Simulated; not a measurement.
**Run report: Pt₁₈SiS₃₆ (charge +1), single-point calculation (part 1 of 3)**

System: Pt₁₈SiS₃₆ (defect cell, 55 atoms in the cell, total charge +1).
Method: DFT PBE, scalar-relativistic, plane waves, PAW, spin-polarised.

The structure derives from an entry of the Crystallography Open Database.

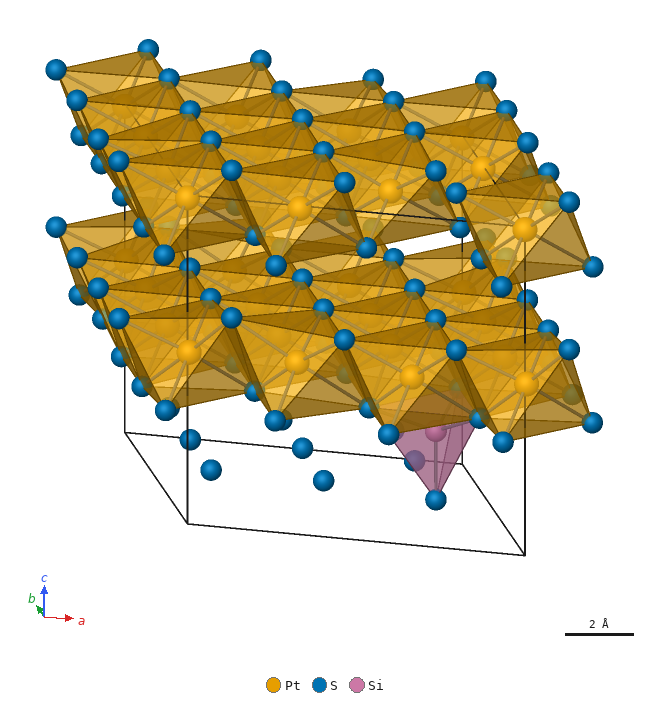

*The structure as given in the input (polyhedral view of the cell of the calculation, seen slightly off an axis; polyhedra are completed across the faces of the cell). An atom can appear more than once, as a periodic image.*

**Results in brief**

- outcome: converged
- electrons treated: 543
- free energy: −258551.7346 eV
- Fermi energy: 11.620 eV
- gap on the k-point mesh: none (metallic)
- net moment of the cell: 0.70 μB
- integrated absolute moment: 0.77 μB
- largest force (length of the vector): 0.433 eV/Å
- hardware: 8 threads of Arm Neoverse V1, 24 GiB of memory available, shared host
- wall time: 6.1 min (CPU time 46 min)
- peak memory: 11 GiB

Warnings of the run: the state was not tested for a lower one. The cell is charged and computed with a neutralising background, so its energy and pressure depend on the cell and aren't those of a real crystal. Spin–orbit coupling is left out, which matters for Pt. The k-point mesh is coarse for a cell of this size, so the results may not be converged.

**The input**
```yaml
crystal:
  lattice:
    - [10.6296, 0.0, 0.0]
    - [-5.3148, 9.205504, 0.0]
    - [0.0, 0.0, 10.0776]
  atoms:
    - { symbol: Pt, position: [-0.0002949871, 0.0004036093, -0.0082083887] }
    - { symbol: Pt, position: [0.0039467433, -0.0038320303, 0.5236334404] }
    - { symbol: Pt, position: [0.0048496874, 0.336364885, -0.0172683926] }
    - { symbol: Pt, position: [0.0024056971, 0.3353344297, 0.5112969374] }
    - { symbol: Pt, position: [-0.0002994126, 0.6671596246, -0.0081860056] }
    - { symbol: Pt, position: [0.0039061646, 0.6761811049, 0.523739236] }
    - { symbol: Pt, position: [0.3329520578, 0.0004073736, -0.0081985295] }
    - { symbol: Pt, position: [0.3239226425, -0.0037950206, 0.5237492577] }
    - { symbol: Pt, position: [0.3340892204, 0.3359333065, -0.0095345969] }
    - { symbol: Pt, position: [0.3324361139, 0.3331232872, 0.5119838368] }
    - { symbol: Pt, position: [0.3340570894, 0.6660555134, -0.0094629003] }
    - { symbol: Pt, position: [0.3323989322, 0.6677097485, 0.5118039944] }
    - { symbol: Pt, position: [0.6637488518, -0.0047368225, -0.0172572135] }
    - { symbol: Pt, position: [0.6647787862, -0.0022915189, 0.511299986] }
    - { symbol: Pt, position: [0.6637906895, 0.336323227, -0.0173739375] }
    - { symbol: Pt, position: [0.6647276526, 0.3353829896, 0.5113858179], spin: 0.2 }
    - { symbol: Pt, position: [0.6641756841, 0.6660227945, -0.0095189745] }
    - { symbol: Pt, position: [0.666991644, 0.6676769977, 0.5119734763] }
    - { symbol: S, position: [0.1115070612, 0.2240831767, 0.1122878199] }
    - { symbol: S, position: [0.1104900596, 0.2234301102, 0.6338806435] }
    - { symbol: S, position: [0.1115390371, 0.5553171994, 0.1123709426] }
    - { symbol: S, position: [0.1104146799, 0.5553678035, 0.6336791811] }
    - { symbol: S, position: [0.1107645571, 0.8893504421, 0.1167647264] }
    - { symbol: S, position: [0.110496558, 0.8896078518, 0.668183394] }
    - { symbol: S, position: [0.444886818, 0.2241322551, 0.1121995328] }
    - { symbol: S, position: [0.4447692084, 0.2234018931, 0.6339786505] }
    - { symbol: S, position: [0.4440995323, 0.5560113929, 0.1183505549] }
    - { symbol: S, position: [0.4439395151, 0.5561730431, 0.632391733] }
    - { symbol: S, position: [0.4447962679, 0.8885771219, 0.1123746951] }
    - { symbol: S, position: [0.4447381001, 0.8896921073, 0.6336999669] }
    - { symbol: S, position: [0.7774684401, 0.2226556443, 0.0867235398], spin: 0.2 }
    - { symbol: S, position: [0.7772941752, 0.2228336584, 0.6337339014] }
    - { symbol: S, position: [0.775973186, 0.5552195657, 0.1122173932] }
    - { symbol: S, position: [0.7767109892, 0.5553411151, 0.6339505003] }
    - { symbol: S, position: [0.7760309483, 0.8886094923, 0.1123067857] }
    - { symbol: S, position: [0.7766762693, 0.8896311869, 0.633861555] }
    - { symbol: S, position: [0.2188948729, 0.1059970558, 0.3958560393] }
    - { symbol: S, position: [0.2213569118, 0.110500243, 0.868785484] }
    - { symbol: S, position: [0.2233122491, 0.4458243793, 0.3875776936] }
    - { symbol: S, position: [0.2263847328, 0.4471515665, 0.8667186411] }
    - { symbol: S, position: [0.2188350607, 0.7812779312, 0.3957547768] }
    - { symbol: S, position: [0.221302657, 0.7788053062, 0.8688139911] }
    - { symbol: S, position: [0.5591982814, 0.1137220319, 0.3757019136], spin: 0.2 }
    - { symbol: S, position: [0.5503164171, 0.1090819789, 0.8623950328] }
    - { symbol: S, position: [0.5542477783, 0.445861775, 0.3878713866] }
    - { symbol: S, position: [0.553032723, 0.4470822224, 0.8665668115] }
    - { symbol: S, position: [0.5542763702, 0.7767888973, 0.3875745041] }
    - { symbol: S, position: [0.5529639408, 0.7737298202, 0.8667365491] }
    - { symbol: S, position: [0.8863152492, 0.1138035954, 0.3756267605] }
    - { symbol: S, position: [0.8910103774, 0.1091035138, 0.8625317264] }
    - { symbol: S, position: [0.88640098, 0.440934172, 0.3756514677], spin: 0.2 }
    - { symbol: S, position: [0.8910290947, 0.4497974786, 0.8624008705] }
    - { symbol: S, position: [0.8941187986, 0.7812148292, 0.3958458063] }
    - { symbol: S, position: [0.8896055325, 0.7787535984, 0.8688050712] }
    - { symbol: Si, position: [0.7772231382, 0.2228769795, 0.2958542964], spin: 0.2 }
magnetization:
  spin_polarized: true
total_charge: 1
basis:
  ecutwfc: 420
  fft_grid_basis: typed
kpoints:
  mp_grid: { grid: [3, 3, 1] }
hamiltonian:
  xc: pbe
  pseudopotentials: { kind: paw }
scf:
  occupations: { method: gaussian, width: 0.05 }
output:
  forces: true
  stress: false
  eigenvalues: true
  bader: true
  write_density: true
  volumetric_format: npy
  populations: true
```

Launch command:
```bash
dft run input.yaml --threads 8 --pin off --max-ram 16384MiB --backend cpu --events-out ev --progress --plain --runs-dir out
```

**Log**
```
Engine: dft, aarch64-unknown-linux-gnu
Pseudopotentials: kind: paw
Pseudopotential: Pt, paw, valence charge 18, recommended cutoff 420 eV (normal), Pt.paw
Pseudopotential: S, paw, valence charge 6, recommended cutoff 420 eV (normal), S.paw
Pseudopotential: Si, paw, valence charge 4, recommended cutoff 420 eV (normal), Si.paw
Functional definition: PBE
  parameter kappa = 0.804
  parameter beta = 0.06672455060314922
  exchange = pbe_x(kappa = kappa, mu = beta*pi^2/3)
  correlation = pbe_c(beta = beta)
Crystal: 55 atoms, lattice volume = 986.101 Å³
Basis set: ecut = 420 eV, 19263 PW (Γ), exchange–correlation on 144×144×144 points (8 copies of the dense FFT grid, shifted against one another)
Bands: 327, of which v1, the nominal top of the filled ones, is band 272 counted from 1 (271 counted from 0)
Symmetry: 1 space group operations
Space group: P1 (ITA 1), of the structure as read, at distance tolerance 1.0e-4 Å
Magnetic group: BNS 1.1 (UNI 1), of the structure as read, at distance tolerance 1.0e-4 Å
k-points: 5 of 9 (time reversal used)
Non-local potential: Pt, projectors of the file, l = 0: 3, l = 1: 2, l = 2: 2, l = 3: 1
Non-local potential: S, projectors of the file, l = 0: 2, l = 1: 2, l = 2: 2
Non-local potential: Si, projectors of the file, l = 0: 2, l = 1: 2, l = 2: 2
PAW form: soft (Blöchl's): semilocal exchange-correlation on the pseudo side does not see the compensation charge
PAW one-centre angular grid: Pt, 590 points (default); XC on 64 Gauss nodes
PAW one-centre angular grid: S, 110 points (default); XC on 64 Gauss nodes
PAW one-centre angular grid: Si, 110 points (default); XC on 64 Gauss nodes
Initial density: superposition of atomic densities (chi_scale 0.1, normalization cell, long waves kept (reshape's long-wave potential 0.14 eV rms))
Starting moments: Σ|m| = 1 μB on 5 of 55 sites
Initial wavefunctions: pseudopotential atomic-orbital guess
Functional: x = pbe(κ = 0.804, μ = 0.2195149727645171), c = pbe(β = 0.06672455060314922)
SCF iter   1: F=—  HF=-258566.110269 eV  |F-HF|=—  |Δ(HF+E_count)|=         —  Δρ=4.77e-2 (↑4.76e-2 ↓4.77e-2)  dr2=9.88e1  dr2_m=3.41e-2  M=0.198 μB ∫|m|=0.234 μB  β_m=0.30  ethr=3.10e-3  ⟨swp⟩=6.0  Hψ=12491  notcnv=0  defer=20
Mixer restart at iter 1: flushing history
preconditioner: auto → Kerker (q_TF=auto, 2.470 Å⁻¹)  [metal: Δε(μ)=0.008 eV  Ē_g=8.663 eV  σ=0.050 eV  W_gap=0.09  n_scr=252 (ndim 8)  ℏωp=23.6 eV  f_vac=0.005  D(μ)=22.02/eV (n_scr^D=144)]
spin=Collinear: Kerker preconditioning applied to the charge; magnetization (m = ρ↑ − ρ↓) channel mixes plain (no charge-response kernel on spin).
SCF iter   2: F=—  HF=-258553.382454 eV  |F-HF|=—  |Δ(HF+E_count)|=    1.27e1  Δρ=2.57e-2 (↑2.56e-2 ↓2.57e-2)  dr2=2.10e1  dr2_m=1.81e-2  M=0.177 μB ∫|m|=0.207 μB  β_m=0.42  ethr=3.10e-3  ⟨swp⟩=2.0  Hψ=5298  notcnv=0  defer=478
SCF iter   3: F=—  HF=-258551.478005 eV  |F-HF|=—  |Δ(HF+E_count)|=    1.90e0  Δρ=8.83e-3 (↑8.73e-3 ↓8.83e-3)  dr2=1.70e0  dr2_m=3.41e-3  M=0.172 μB ∫|m|=0.190 μB  β_m=0.71  ethr=3.10e-3  ⟨swp⟩=2.0  Hψ=4639  notcnv=0  defer=478
SCF iter   4: F=—  HF=-258551.736129 eV  |F-HF|=—  |Δ(HF+E_count)|=   2.58e-1  Δρ=1.47e-3 (↑1.45e-3 ↓1.47e-3)  dr2=2.37e-1  dr2_m=4.32e-5  M=0.196 μB ∫|m|=0.210 μB  β_m=0.77  ethr=3.12e-4  ⟨swp⟩=2.2  Hψ=3841  notcnv=0  defer=476
SCF iter   5: F=—  HF=-258551.731913 eV  |F-HF|=—  |Δ(HF+E_count)|=   4.22e-3  Δρ=1.15e-3 (↑1.15e-3 ↓1.13e-3)  dr2=1.10e-1  dr2_m=4.57e-5  M=0.222 μB ∫|m|=0.238 μB  β_m=0.71  ethr=4.36e-5  ⟨swp⟩=2.0  Hψ=5428  notcnv=0  defer=476
SCF iter   6: F=—  HF=-258551.730344 eV  |F-HF|=—  |Δ(HF+E_count)|=   1.57e-3  Δρ=4.63e-4 (↑4.63e-4 ↓4.50e-4)  dr2=2.16e-2  dr2_m=6.40e-5  M=0.252 μB ∫|m|=0.270 μB  β_m=0.75  ethr=2.02e-5  ⟨swp⟩=2.0  Hψ=5341  notcnv=0  defer=476
SCF iter   7: F=—  HF=-258551.733384 eV  |F-HF|=—  |Δ(HF+E_count)|=   3.04e-3  Δρ=2.12e-4 (↑1.98e-4 ↓2.12e-4)  dr2=5.03e-3  dr2_m=7.13e-5  M=0.292 μB ∫|m|=0.314 μB  β_m=0.84  ethr=3.97e-6  ⟨swp⟩=1.8  Hψ=3289  notcnv=0  defer=476
SCF iter   8: F=—  HF=-258551.733608 eV  |F-HF|=—  |Δ(HF+E_count)|=   2.24e-4  Δρ=1.56e-4 (↑1.56e-4 ↓1.22e-4)  dr2=1.47e-3  dr2_m=8.69e-5  M=0.343 μB ∫|m|=0.369 μB  β_m=0.84  ethr=9.26e-7  ⟨swp⟩=2.5  Hψ=4637  notcnv=0  defer=476
SCF iter   9: F=—  HF=-258551.733713 eV  |F-HF|=—  |Δ(HF+E_count)|=   1.06e-4  Δρ=1.20e-4 (↑1.00e-4 ↓1.20e-4)  dr2=2.76e-4  dr2_m=9.43e-5  M=0.400 μB ∫|m|=0.431 μB  β_m=0.92  ethr=2.70e-7  ⟨swp⟩=2.1  Hψ=4432  notcnv=0  defer=476
SCF iter  10: F=—  HF=-258551.734062 eV  |F-HF|=—  |Δ(HF+E_count)|=         —  Δρ=1.57e-4 (↑1.57e-4 ↓1.39e-4)  dr2=1.12e-4  dr2_m=1.91e-4  M=0.486 μB ∫|m|=0.524 μB  β_m=0.92  ethr=5.09e-8  ⟨swp⟩=2.0  Hψ=5308  notcnv=0  defer=476
SCF iter  11: F=—  HF=-258551.734278 eV  |F-HF|=—  |Δ(HF+E_count)|=   2.15e-4  Δρ=1.25e-4 (↑1.25e-4 ↓1.21e-4)  dr2=1.70e-5  dr2_m=1.35e-4  M=0.554 μB ∫|m|=0.600 μB  β_m=0.70  ethr=2.06e-8  ⟨swp⟩=2.1  Hψ=5847  notcnv=0  defer=476
SCF iter  12: F=—  HF=-258551.734487 eV  |F-HF|=—  |Δ(HF+E_count)|=   2.10e-4  Δρ=9.34e-5 (↑9.34e-5 ↓8.09e-5)  dr2=2.43e-5  dr2_m=6.64e-5  M=0.618 μB ∫|m|=0.673 μB  β_m=0.31  ethr=3.12e-9  ⟨swp⟩=3.0  Hψ=7672  notcnv=0  defer=476
SCF iter  13: F=—  HF=-258551.734580 eV  |F-HF|=—  |Δ(HF+E_count)|=   9.27e-5  Δρ=4.90e-5 (↑4.90e-5 ↓4.62e-5)  dr2=7.27e-6  dr2_m=1.99e-5  M=0.660 μB ∫|m|=0.723 μB  β_m=0.80  ethr=3.12e-9  ⟨swp⟩=3.0  Hψ=6513  notcnv=0  defer=476
SCF iter  14: F=—  HF=-258551.734618 eV  |F-HF|=—  |Δ(HF+E_count)|=   3.86e-5  Δρ=8.02e-6 (↑8.02e-6 ↓7.91e-6)  dr2=2.87e-6  dr2_m=3.45e-7  M=0.697 μB ∫|m|=0.768 μB  β_m=0.90  ethr=1.34e-9  ⟨swp⟩=3.0  Hψ=7756  notcnv=0  defer=476
SCF iter  15: F=—  HF=-258551.734619 eV  |F-HF|=—  |Δ(HF+E_count)|=   7.54e-7  Δρ=7.15e-6 (↑6.84e-6 ↓7.15e-6)  dr2=9.41e-7  dr2_m=3.39e-7  M=0.698 μB ∫|m|=0.769 μB  β_m=0.95  ethr=5.29e-10  ⟨swp⟩=2.0  Hψ=4681  notcnv=0  defer=476
SCF iter  16: F=—  HF=-258551.734620 eV  |F-HF|=—  |Δ(HF+E_count)|=   5.41e-7  Δρ=4.01e-6 (↑3.98e-6 ↓4.01e-6)  dr2=8.17e-7  dr2_m=5.47e-8  M=0.704 μB ∫|m|=0.776 μB  β_m=0.90  ethr=1.73e-10  ⟨swp⟩=3.0  Hψ=5859  notcnv=0  defer=476
SCF iter  17: F=—  HF=-258551.734620 eV  |F-HF|=—  |Δ(HF+E_count)|=   1.93e-8  Δρ=3.04e-6 (↑2.78e-6 ↓3.04e-6)  dr2=1.18e-7  dr2_m=6.52e-8  M=0.704 μB ∫|m|=0.777 μB  β_m=0.89  ethr=1.51e-10  ⟨swp⟩=2.0  Hψ=4026  notcnv=0  defer=476
SCF iter  18: F=—  HF=-258551.734620 eV  |F-HF|=—  |Δ(HF+E_count)|=   9.90e-8  Δρ=6.29e-7 (↑5.52e-7 ↓6.29e-7)  dr2=2.10e-8  dr2_m=4.83e-10  M=0.702 μB ∫|m|=0.774 μB  β_m=0.84  ethr=2.18e-11  ⟨swp⟩=2.8  Hψ=5854  notcnv=0  defer=476
SCF iter  19: F=—  HF=-258551.734620 eV  |F-HF|=—  |Δ(HF+E_count)|=   3.52e-9  Δρ=5.42e-7 (↑5.42e-7 ↓3.60e-7)  dr2=1.15e-8  dr2_m=1.02e-9  M=0.702 μB ∫|m|=0.774 μB  β_m=0.92  ethr=3.88e-12  ⟨swp⟩=9.0  Hψ=15118  notcnv=0
SCF iter  20: F=-258551.734620 eV  HF=-258551.734620 eV  |F-HF|=1.14e-9  |Δ(HF+E_count)|=   1.40e-9  Δρ=1.99e-7 (↑1.64e-7 ↓1.99e-7)  dr2=2.02e-9  dr2_m=1.45e-10  M=0.702 μB ∫|m|=0.775 μB  ethr=2.11e-12  ⟨swp⟩=3.0  Hψ=7791  notcnv=0
SCF 1 converged in 20 iterations: F = -258551.734620 eV  dr2 = 2.02e-9
  greatest PAW one-centre occupation: 1.000 electrons in one spin orbital (limit 2), on the Pt atom at site 10 (counted from 0), in its partial waves of l = 0
```

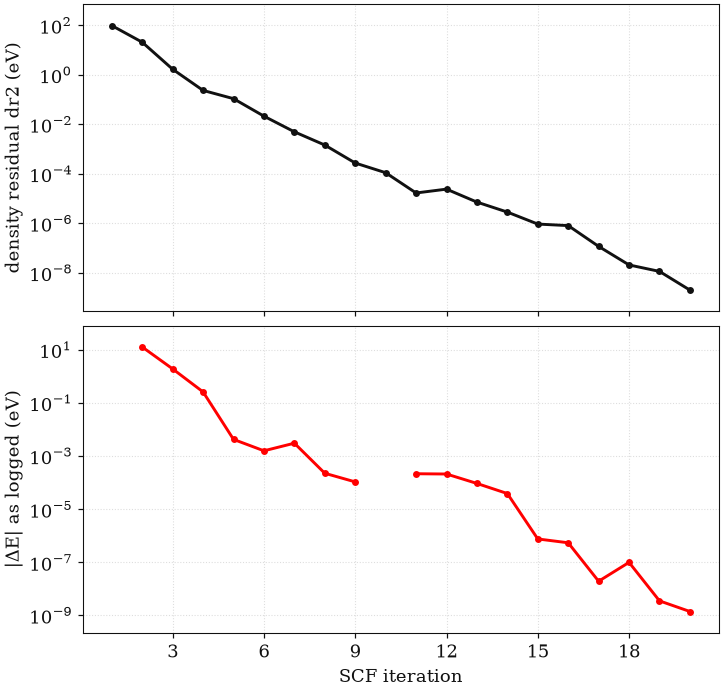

*Convergence of the self-consistent field: density residual dr2 and size of the energy change against the SCF iteration.*

The residual falls almost steadily, with no more than small rises.

```
SCF converged after 20 iterations
Magnetization: 0.7024 μB (271.8512 up, 271.1488 down)
Absolute magnetization: 0.7728 μB (∫|ρ↑−ρ↓|, with the PAW one-centre terms)
Spin contamination: 0.0047 ħ² per cell (⟨S²⟩ above its minimum at these occupations)
Per-site moments (μB) at R_I (Å): [(0.005775735060162105, 0.9847807452474424), (0.0582152594507162, 0.9738886222718601), (0.006402449665598533, 0.9656020986636548), (0.006832651571717264, 0.9782649070211734), (0.005822802876459271, 0.9846560258400516), (0.05796758098432332, 0.9737486374443705), (0.005821671156966993, 0.9846290678982769), (0.057944613451787294, 0.97374445079236), (0.010696655271450395, 0.9776288158399978), (0.0025989127246002835, 0.9834106679359156), (0.010719728295526294, 0.977695941148603), (0.0025835640448582295, 0.9834904755055478), (0.006408432727321076, 0.965619415997893), (0.0068280267870094585, 0.978326799719033), (0.006402183935192939, 0.9656766839529185), (0.006752345623431067, 0.9784154535942604), (0.010692107825684211, 0.9776108130540849), (0.0025984796360672673, 0.9834187860770083), (0.0038679347914101193, 0.9853096164591915), (0.006814472943620833, 0.977614841460121), (0.0038790216439582854, 0.9851248221781602), (0.006770944298970266, 0.977225910662724), (-0.0012156403030720534, 0.9905836528966927), (0.11447971049193635, 1.0079377229379858), (0.0038251226544960782, 0.9851741654684031), (0.006751043509359946, 0.9773841049994574), (0.01333789817153504, 0.9903254199392569), (0.0005878451933256966, 0.9838255157707781), (0.003883180504046694, 0.9851444555337135), (0.006771394468556419, 0.9772685269359346), (0.0012630844329438939, 0.8693604538919094), (-0.0014911219767484653, 0.9946875168340462), (0.003826412635594833, 0.9851856816382514), (0.006748757596853046, 0.9773421143744021), (0.0038732422057074813, 0.9853315965382148), (0.006811644357811113, 0.9776070485796653), (0.0001446681374332998, 0.97374445079236), (0.00245452922413779, 0.9848291789553834), (-0.0002422615418627649, 0.9839524481163496), (0.0031176744414439027, 0.9696632520161991), (0.0001516592520258088, 0.9742977563125979), (0.002448072987628331, 0.9846290678982769), (0.006609503218728851, 0.891960436234337), (-0.0004784257849786755, 0.9852178762112589), (-0.000253695437600899, 0.9836764483952128), (0.0031170276778784045, 0.9696993906668324), (-0.00024168220915496403, 0.9840082158010877), (0.0031202180811711016, 0.9696438005794078), (0.006656831894751415, 0.8923397799390981), (-0.00048099749063695033, 0.9849814108769284), (0.006613324297708303, 0.8919964438263192), (-0.0004783944194270895, 0.9852260328609685), (0.00014554689842013032, 0.9737486374443705), (0.0024526325510530965, 0.9847807452474424), (0.01821502934489266, 0.8693604538919094)]
Free energy (F): -258551.734620 eV
Harris-Foulkes:  -258551.734620 eV  (|F-HF|=1.14e-9)
Internal energy: -258551.720603 eV  (E = F + TS)
E sigma→0 (E₀):  -258551.727611 eV
Entropy (-TS):   -0.014017 eV (-0.255 meV/atom)
Fermi energy:    11.620166 eV
--- Per-component energies (eV) ---
  E_band       = -5526.023750
  E_kinetic    = 15353.818870
  E_local      = -54681.681858  (includes V_loc(G=0)·N_el)
  E_nonlocal   = 4625.788665
  E_hartree    = 21592.789644
  E_xc         = -8262.272381
  E_vxc        = -8646.307489  (∫ρ·V_xc dr)
  E_paw        = -192284.181368  (= ΣΔE_a)
  E_vpaw       = -5363.221484  (= ΣTr[D̂ρ^β])
  E_aug_tail   = 0.003471  (compensation charges beyond the density's cutoff)
  E_ewald      = -44895.985647
  E_smearing   = -0.014017  (= −TS)
  E_closure    = -0.000000  (closes the sum)
  E_deformation_potential = 16.674644  (in the stress; not in F)
  Σ components = -258551.734620   (vs F -258551.734620, Δ=0.00e0)
```
